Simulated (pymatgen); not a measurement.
# X-ray and neutron powder patterns of Ti₃Sb

Ti₃Sb in the tetragonal space group I4/mcm, with a = 10.577 Å and c = 5.250 Å (computed by DFT). The two patterns below are simulations from the same structure, for Cu Kα₁ radiation (1.5406 Å) and neutrons of 2.52 Å (without magnetic scattering). The axis d doesn’t depend on the wavelength, so lines of the same planes stand at the same place.

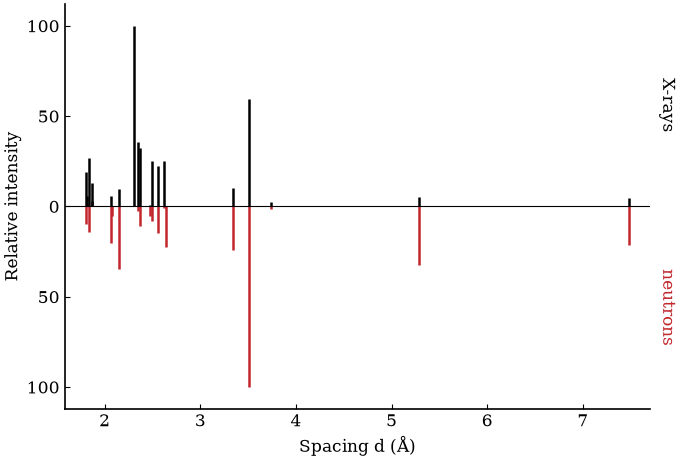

In the range that both cover, (411) (d = 2.305 Å) is the strongest line with X-rays and (211) (d = 3.514 Å) with neutrons. (211) goes from 60 % with X-rays to 100 % with neutrons. (202) goes from 36 % with X-rays to 2 % with neutrons. X-rays scatter from electrons, so Sb with 51 of them outweighs Ti with 22, and the atoms' scattering falls off towards small d. Neutrons scatter from nuclei, without such a fall-off, and with scattering lengths that have nothing to do with the number of electrons: 5.6 fm for Sb and −3.4 fm for Ti. The negative sign of Ti means a phase opposite to that of the other nuclei. The X-ray pattern was computed with the atoms at rest, the neutron pattern with B factors of 0.6 to 0.8 Å². Both patterns are scaled to their strongest line in the range shown; lines under about 0.5 % are missing. The structure is taken as given: this run doesn't tell whether it is the form that the compound takes at room conditions.

Wall times of the underlying runs (pymatgen, Ti3Sb), all on 1 thread of Arm Neoverse V1, shared host:

| run | wall time |
| --- | --- |
| X-ray powder pattern | 1.4 s |
| neutron powder pattern | 1.4 s |
